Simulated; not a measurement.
# SiCl₄: crystal structure

SiCl₄ (space group P2₁/c, No. 14), a = 10.151 Å, b = 6.660 Å, c = 10.298 Å and β = 103.7°. This is the relaxed structure, by PBEsol.

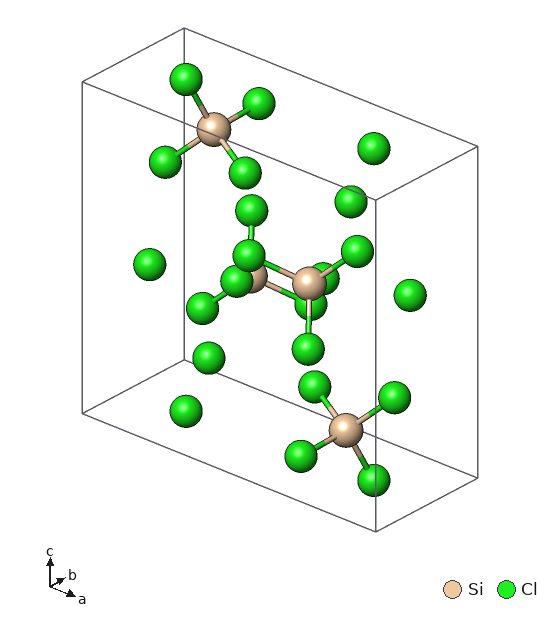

Thin lines mark the conventional cell. Atoms beyond the cell are drawn where they complete the neighbours of those inside.

**By how many Cl atoms is Si surrounded, and in which shape?** Four Cl, at the corners of a regular tetrahedron, 2.03 Å away.

**And seen from Cl: to which atoms is it bound?** To one Si.

**Which formula do these two numbers give?** Each Si has 4 bonds to Cl and each Cl has 1 to Si, so there are 4/1 = 4 Cl for each Si: SiCl₄.

The run says nothing on whether this crystal structure is the stable one.

Cost of the run (cell relaxation, PBEsol, SiCl4, 20 atoms, k-mesh 3×4×3, cutoff 420 eV): 4.3 min of wall time on 1 thread of Arm Neoverse V2, shared host.
